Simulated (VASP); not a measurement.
# YAlCu: density of states

YAlCu, hexagonal, space group P6̄2m (No. 189), with a = 7.018 Å and c = 3.750 Å. Calculated in VASP with the PBEsol-D3(BJ) functional (7 × 7 × 11 k-points). The cell was relaxed with PBEsol-D3(BJ). Zero is the Fermi level.

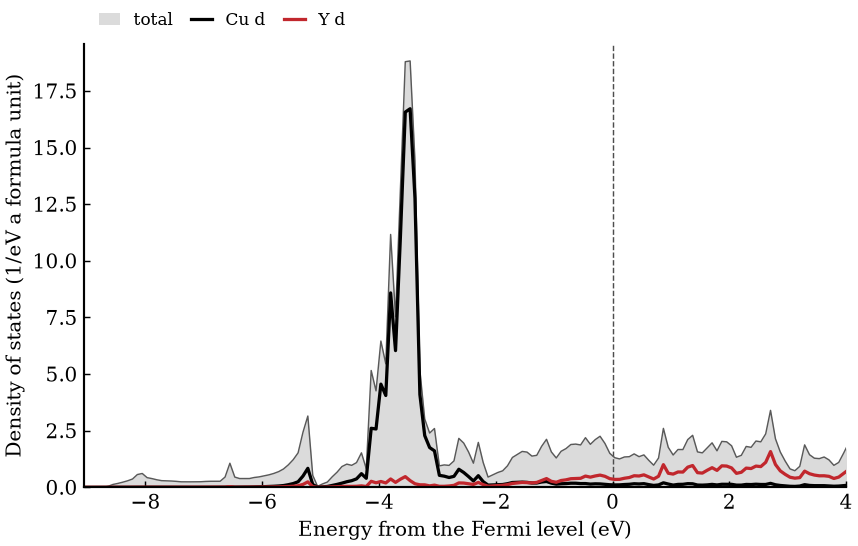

At the Fermi level there are 1.4 states per eV and formula unit. The filled states reach without a break from zero down to about −8.6 eV and hold 17 electrons a formula unit; taken together they are mostly Cu d (about 55 %). Of the uppermost eV alone Cu d makes up only about 10 %. The run's other 8 electrons a formula unit lie deeper. Shares are parts of the total, and like the curves by orbital they count only what lies inside spheres round the atoms.

Measured cost: 32 s on 8 MPI ranks of Intel Xeon 6975P-C (Granite Rapids), shared host (VASP, SCF and DOS, PBEsol+D3(BJ), YAlCu, 9 atoms, k-mesh 7×7×11, cutoff 400 eV).
